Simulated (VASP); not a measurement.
Workfunction calculation, with input and output: Sn (part 1 of 2)

System: Sn (slab, 8 atoms in the cell).
Method: Kohn-Sham DFT of a periodic cell, PBE, VASP PAW PBE potentials, recommended, no spin polarisation (VASP 6.6.1).

The structure derives from an entry of the Crystallography Open Database. It belongs to a series of runs on one base structure; here: the (2 1 1) slab of Sn, cut from the database cell, not relaxed.

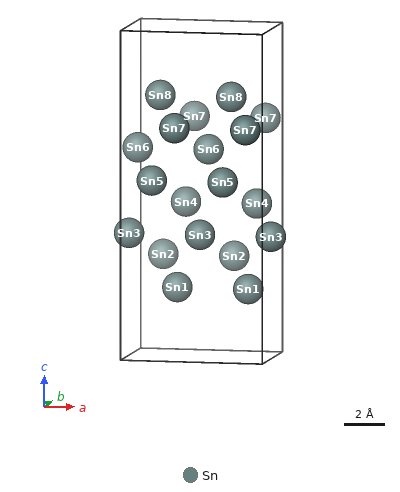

Fig. 1: The input geometry (spheres-only view of the 2 × 1 repeat of the cell, with the vacuum cut short, seen slightly off an axis; atoms are numbered from 1 in the order of the input). An atom can appear more than once, as a periodic image.

### INCAR
```
  PREC = Accurate
  ENCUT = 520
  EDIFF = 1E-6
  ISMEAR = 0
  SIGMA = 0.05
  LREAL = F
  LASPH = T
  NELM = 60
  ALGO = Normal
  ISIF = 2
  LWAVE = F
  LCHARG = T
  LDIPOL = T
  IDIPOL = 3
  DIPOL = 0.5 0.5 0.500
  GGA = PE
  LELF = T
  LVHAR = T
  LVACPOTAV = T
```

### KPOINTS
```
regular mesh
0
Gamma
  7 5 1
```

### POSCAR
```
Sn
1.0
    3.6826601863      0.0000000000      0.0000000000
   -0.4401512074      5.7975975595      0.0000000000
    0.0000000000      0.0000000000     24.6758153604
Sn
8
Direct
    0.6786640551      0.4337131665      0.3039413243
    0.3573281102      0.8674263330      0.3599580888
    0.0359921653      0.3011394994      0.4159748533
    0.7146562204      0.7348526659      0.4719916178
    0.3933202755      0.1685658324      0.5280083822
    0.0719843307      0.6022789989      0.5840251467
    0.7506483858      0.0359921653      0.6400419112
    0.4293124409      0.4697053318      0.6960586757
```

Launched with:
```bash
cat potpaw_PBE.64/Sn_d/POTCAR > POTCAR
mpirun -np 1 vasp_std > vasp.out
```

### OSZICAR
```
N       E                     dE             d eps       ncg     rms          rms(c)
DAV:   1     0.112335436208E+04    0.11234E+04   -0.55350E+04  2708   0.190E+03
DAV:   2     0.137593861443E+03   -0.98576E+03   -0.96584E+03  2436   0.497E+02
DAV:   3    -0.179646988047E+02   -0.15556E+03   -0.15110E+03  2727   0.202E+02
DAV:   4    -0.286073826358E+02   -0.10643E+02   -0.10519E+02  2732   0.546E+01
DAV:   5    -0.289881416914E+02   -0.38076E+00   -0.38032E+00  3360   0.102E+01    0.345E+00
DAV:   6    -0.288042939922E+02    0.18385E+00   -0.66733E-01  2703   0.105E+01    0.203E+00
DAV:   7    -0.287657518161E+02    0.38542E-01   -0.37728E-01  2837   0.608E+00    0.115E+00
DAV:   8    -0.287523278185E+02    0.13424E-01   -0.22488E-01  2965   0.358E+00    0.335E-01
DAV:   9    -0.287522248429E+02    0.10298E-03   -0.34663E-02  3093   0.157E+00    0.239E-01
DAV:  10    -0.287518139471E+02    0.41090E-03   -0.19461E-02  2845   0.129E+00    0.154E-01
DAV:  11    -0.287508658299E+02    0.94812E-03   -0.28783E-03  2832   0.646E-01    0.670E-02
DAV:  12    -0.287507255206E+02    0.14031E-03   -0.10668E-03  2751   0.277E-01    0.405E-02
DAV:  13    -0.287505864615E+02    0.13906E-03   -0.35781E-04  3297   0.175E-01    0.235E-02
DAV:  14    -0.287506359546E+02   -0.49493E-04   -0.58660E-05  3487   0.806E-02    0.111E-02
DAV:  15    -0.287506833020E+02   -0.47347E-04   -0.86705E-05  2525   0.695E-02    0.105E-02
DAV:  16    -0.287507219281E+02   -0.38626E-04   -0.15636E-05  2655   0.384E-02    0.600E-03
DAV:  17    -0.287507959968E+02   -0.74069E-04   -0.17722E-05  2559   0.255E-02    0.469E-03
DAV:  18    -0.287508240196E+02   -0.28023E-04   -0.21083E-06  1842   0.142E-02    0.282E-03
DAV:  19    -0.287508692348E+02   -0.45215E-04   -0.45803E-06  1742   0.132E-02    0.139E-03
DAV:  20    -0.287508975422E+02   -0.28307E-04   -0.90529E-07  1643   0.711E-03    0.665E-04
DAV:  21    -0.287509169215E+02   -0.19379E-04   -0.10142E-06  1618   0.469E-03    0.697E-04
DAV:  22    -0.287509223100E+02   -0.53885E-05   -0.22789E-07  1654   0.327E-03    0.505E-04
DAV:  23    -0.287509242148E+02   -0.19048E-05   -0.97962E-08  1542   0.272E-03    0.125E-04
DAV:  24    -0.287509247030E+02   -0.48812E-06   -0.30981E-08  1497   0.153E-03
   1 F= -.28750925E+02 E0= -.28747741E+02  d E =-.636780E-02
```

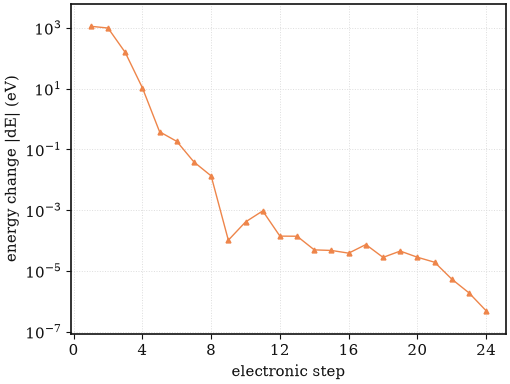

Fig. 2: Convergence of the self-consistent field: energy change |dE| against the electronic step. It takes 24 electronic steps.

### Parts of OUTCAR
```
PREC = Accurate
   ENCUT = 520
   EDIFF = 1E-6
   ISMEAR = 0
   LREAL = F
   LASPH = T
   NELM = 60
   ISIF = 2
   GGA = PE

 ion  position               nearest neighbor table
   1  0.679  0.434  0.304-   2 3.18   3 3.18   2 3.68   2 3.68   3 3.68
   2  0.357  0.867  0.360-   3 3.18   1 3.18   4 3.18   3 3.68   1 3.68   1 3.68   3 3.68   4 3.68

   3  0.036  0.301  0.416-   5 3.18   2 3.18   4 3.18   1 3.18   5 3.68   2 3.68   4 3.68   4 3.68
                             2 3.68   1 3.68
   4  0.715  0.735  0.472-   6 3.18   5 3.18   3 3.18   2 3.18   6 3.68   5 3.68   5 3.68   3 3.68
                             3 3.68   2 3.68
   5  0.393  0.169  0.528-   3 3.18   4 3.18   6 3.18   7 3.18   3 3.68   4 3.68   4 3.68   6 3.68
                             6 3.68   7 3.68
   6  0.072  0.602  0.584-   4 3.18   7 3.18   5 3.18   8 3.18   4 3.68   7 3.68   5 3.68   5 3.68
                             7 3.68   8 3.68
   7  0.751  0.036  0.640-   6 3.18   8 3.18   5 3.18   6 3.68   8 3.68   8 3.68   6 3.68   5 3.68

   8  0.429  0.470  0.696-   7 3.18   6 3.18   7 3.68   7 3.68   6 3.68

  LATTYP: Found a simple monoclinic cell.
 ALAT       =     3.6826601863
 B/A-ratio  =     6.7005409438
 C/A-ratio  =     1.5788265297
 COS(beta)  =    -0.0757017354

  Lattice vectors:

 A1 = (   3.6826601863,   0.0000000000,   0.0000000000)
 A2 = (   0.0000000000,   0.0000000000, -24.6758153604)
 A3 = (  -0.4401512074,   5.7975975595,   0.0000000000)

Analysis of symmetry for initial positions (statically):
=====================================================================
 Subroutine PRICEL returns:
 Original cell was already a primitive cell.

 Routine SETGRP: Setting up the symmetry group for a
 simple monoclinic supercell.

 Subroutine GETGRP returns: Found  2 space group operations
 (whereof  1 operations were pure point group operations)
 out of a pool of  4 trial point group operations.

The static configuration has the point symmetry C_1 .
 The point group associated with its full space group is S_2 .

Analysis of symmetry for dynamics (positions and initial velocities):
=====================================================================
 Subroutine PRICEL returns:
 Original cell was already a primitive cell.

 Routine SETGRP: Setting up the symmetry group for a
 simple monoclinic supercell.

 Subroutine GETGRP returns: Found  2 space group operations
 (whereof  1 operations were pure point group operations)
 out of a pool of  4 trial point group operations.

The dynamic configuration has the point symmetry C_1 .
 The point group associated with its full space group is S_2 .

 Subroutine INISYM returns: Found  2 space group operations
 (whereof  1 operations are pure point group operations),
 and found     1 'primitive' translations

----------------------------------------------------------------------------------------

                                     Primitive cell

  volume of cell :     526.8430

  direct lattice vectors                    reciprocal lattice vectors
     3.682660186  0.000000000  0.000000000     0.271542838  0.020615420  0.000000000
    -0.440151207  5.797597559  0.000000000     0.000000000  0.172485239  0.000000000
     0.000000000  0.000000000 24.675815360     0.000000000  0.000000000  0.040525510

  length of vectors
     3.682660186  5.814281602 24.675815360     0.272324271  0.172485239  0.040525510

  position of ions in fractional coordinates (direct lattice)
     0.678664055  0.433713166  0.303941324
     0.357328110  0.867426333  0.359958089
     0.035992165  0.301139499  0.415974853
     0.714656220  0.734852666  0.471991618
     0.393320276  0.168565832  0.528008382
     0.071984331  0.602278999  0.584025147
     0.750648386  0.035992165  0.640041911
     0.429312441  0.469705332  0.696058676

  ion indices of the primitive-cell ions
   primitive index   ion index
                 1           1
                 2           2
                 3           3
                 4           4
                 5           5
                 6           6
                 7           7
                 8           8

----------------------------------------------------------------------------------------

 KPOINTS: regular mesh

Automatic generation of k-mesh.
 Grid dimensions read from file:
 generate k-points for:    7    5    1

 Generating k-lattice:

  Cartesian coordinates                     Fractional coordinates (reciprocal lattice)
     0.038791834  0.002945060  0.000000000     0.142857143  0.000000000  0.000000000
     0.000000000  0.034497048  0.000000000     0.000000000  0.200000000  0.000000000
     0.000000000  0.000000000  0.040525510     0.000000000  0.000000000  1.000000000

  Length of vectors
     0.038903467  0.034497048  0.040525510

  Shift w.r.t. Gamma in fractional coordinates (k-lattice)
     0.000000000  0.000000000  0.000000000

 Subroutine IBZKPT returns following result:
 ===========================================

 Found     18 irreducible k-points:

 Following reciprocal coordinates:
            Coordinates               Weight
  0.000000  0.000000  0.000000      1.000000
  0.142857  0.000000  0.000000      2.000000
  0.285714  0.000000  0.000000      2.000000
  0.428571  0.000000  0.000000      2.000000
  0.000000  0.200000  0.000000      2.000000
  0.142857  0.200000  0.000000      2.000000
  0.285714  0.200000  0.000000      2.000000
  0.428571  0.200000  0.000000      2.000000
 -0.428571  0.200000  0.000000      2.000000
 -0.285714  0.200000  0.000000      2.000000
 -0.142857  0.200000  0.000000      2.000000
  0.000000  0.400000  0.000000      2.000000
  0.142857  0.400000  0.000000      2.000000
  0.285714  0.400000  0.000000      2.000000
  0.428571  0.400000  0.000000      2.000000
 -0.428571  0.400000  0.000000      2.000000
 -0.285714  0.400000  0.000000      2.000000
 -0.142857  0.400000  0.000000      2.000000
   k-points           NKPTS =     18   k-points in BZ     NKDIM =     18   number of bands    NBANDS=     67
   number of dos      NEDOS =    301   number of ions     NIONS =      8
   total plane-waves  NPLWV = 258048
   dimension x,y,z NGX =    28 NGY =   48 NGZ =  192
   dimension x,y,z NGXF=    56 NGYF=   96 NGZF=  384
   ions per type =               8
   NGX,Y,Z   is equivalent  to a cutoff of  12.64, 13.72, 12.94 a.u.
   NGXF,Y,Z  is equivalent  to a cutoff of  25.28, 27.45, 25.87 a.u.
 SYSTEM =  unknown system
   PREC   = accura    normal or accurate (medium, high low for compatibility)
   ISTART =      0    job   : 0-new  1-cont  2-samecut
   ICHARG =      2    charge: 1-file 2-atom 10-const
   ISPIN  =      1    spin polarized calculation?
   LNONCOLLINEAR =      F non collinear calculations
   LSORBIT =      F    spin-orbit coupling
   LASPH  =      T    aspherical Exc in radial PAW
   ENCUT  =  520.0 eV  38.22 Ry    6.18 a.u.   6.85 10.81 45.88*2*pi/ulx,y,z
   NELM   =     60;   NELMIN=  2; NELMDL= -5     # of ELM steps
   EDIFF  = 0.1E-05   stopping-criterion for ELM
   LREAL  =      F    real-space projection
   EDIFFG = 0.1E-04   stopping-criterion for IOM
   NSW    =      0    number of steps for IOM
   IBRION =     -1    ionic relax: 0-MD 1-quasi-New 2-CG
   NFREE  =      0    steps in history (QN), initial steepest desc. (CG)
   ISIF   =      2    stress and relaxation
   ISYM   =      2    0-nonsym 1-usesym 2-fastsym
   POTIM  = 0.5000    time-step for ionic-motion
   TEBEG  =    0.0;   TEEND  =   0.0 temperature during run
   PSTRESS=    0.0 pullay stress
   NELECT =     112.0000    total number of electrons
   NUPDOWN=      -1.0000    fix difference up-down
   EMIN   =  10.00;   EMAX   =-10.00  energy-range for DOS
   EFERMI =   0.00;   METHOD = LEGACY
   ISMEAR =     0;   SIGMA  =   0.05  broadening in eV -4-tet -1-fermi 0-gaus
   EFERMI_NEDOS =   21; number of points for ismear=-14 and -15
   IALGO  =     38    algorithm
   IMIX   =      4    mixing-type and parameters
     AMIX     =   0.40;   BMIX     =  1.00
     AMIX_MAG =   1.60;   BMIX_MAG =  1.00
  volume/ion in A,a.u.               =      65.86       444.41
  Fermi-wavevector in a.u.,A,eV,Ry     =   0.977058  1.846372 12.988703  0.954643
  Thomas-Fermi vector in A             =   2.107726
   LORBIT       =      0    0 simple, 1 ext, 2 COOP (PROOUT), +10 PAW based schemes
   GGA     = PE    functional components
   LHFCALC =     F    Hartree Fock is set to
   AEXX    =    0.0000 exact exchange contribution
   IVDW    =     0    specifies the selected vdW correction
   LEPSILON=     F    determine dielectric tensor
   LRPA    =     F    only Hartree local field effects (RPA)
 non-spin polarized calculation
 Gauss-broadening in eV      SIGMA  =   0.05
  energy-cutoff  :      520.00
  volume of cell :      526.84
 maximum number of plane-waves:     14227
   NGX = 13   NGY = 21   NGZ = 91

 dipolmoment           0.000000      0.000000     -0.000000 electrons x Angstroem

 number of electron     111.9999982 magnetization

 dipolmoment           0.000000      0.000000      0.000000 electrons x Angstroem

 Free energy of the ion-electron system (eV)
  ---------------------------------------------------
  ext. energy  EPLUGINS =         0.00000000
  ---------------------------------------------------
  free energy    TOTEN  =       -28.75092470 eV

  energy without entropy =      -28.74455690  energy(sigma->0) =      -28.74774080

 E-fermi :   0.9714     XC(G=0):  -5.1754     alpha+bet : -5.4881

 val. band max:        0.9669115813   @ k =   0.4286   0.0000   0.0000
 cond. band min:       0.9844174237   @ k =  -0.4286   0.2000   0.0000
 fundamental gap:      0.0175058424
 Fermi energy:         0.9714402987

 k-point     1 :       0.0000    0.0000    0.0000
  band No.  band energies     occupation
      1     -20.6076      2.00000
      2     -20.5691      2.00000
      3     -20.5567      2.00000
      4     -20.5508      2.00000
      5     -20.5417      2.00000
      6     -20.5398      2.00000
      7     -20.5306      2.00000
      8     -20.5241      2.00000
      9     -20.5236      2.00000
     10     -20.5198      2.00000
     11     -20.5137      2.00000
     12     -20.5136      2.00000
     13     -20.5114      2.00000
     14     -20.5096      2.00000
     15     -20.5045      2.00000
     16     -20.5006      2.00000
     17     -20.4933      2.00000
     18     -20.4886      2.00000
     19     -20.4814      2.00000
     20     -20.4765      2.00000
     21     -20.4748      2.00000
     22     -20.4636      2.00000
     23     -20.4629      2.00000
     24     -20.4599      2.00000
     25     -20.4585      2.00000
     26     -20.4518      2.00000
     27     -20.4504      2.00000
     28     -20.4435      2.00000
     29     -20.4369      2.00000
     30     -20.4305      2.00000
     31     -20.4274      2.00000
     32     -20.4185      2.00000
     33     -20.4178      2.00000
     34     -20.3998      2.00000
     35     -20.3920      2.00000
     36     -20.3762      2.00000
     37     -20.3699      2.00000
     38     -20.3626      2.00000
     39     -20.3605      2.00000
     40     -20.3495      2.00000
     41      -9.2915      2.00000
     42      -8.5034      2.00000
     43      -7.3053      2.00000
     44      -5.9081      2.00000
     45      -5.3979      2.00000
     46      -5.0396      2.00000
     47      -4.6207      2.00000
     48      -4.4414      2.00000
     49      -2.7423      2.00000
     50      -1.6826      2.00000
     51      -1.0789      2.00000
     52      -1.0080      2.00000
     53      -0.1433      2.00000
     54       0.6615      2.00000
     55       0.7727      2.00000
     56       1.7007      0.00000
     57       2.6614      0.00000
     58       2.7168      0.00000
     59       3.2098      0.00000
     60       3.3313      0.00000
     61       3.3954      0.00000
     62       3.8238      0.00000
     63       3.9825      0.00000
     64       4.2714      0.00000
     65       4.5621      0.00000
     66       4.7323      0.00000
     67       4.7440      0.00000
```

Run time: the VASP run behind this took 13 min (wall time) on one MPI rank of Intel Xeon Platinum 8488C (Sapphire Rapids). The host was shared, so the time is rough.
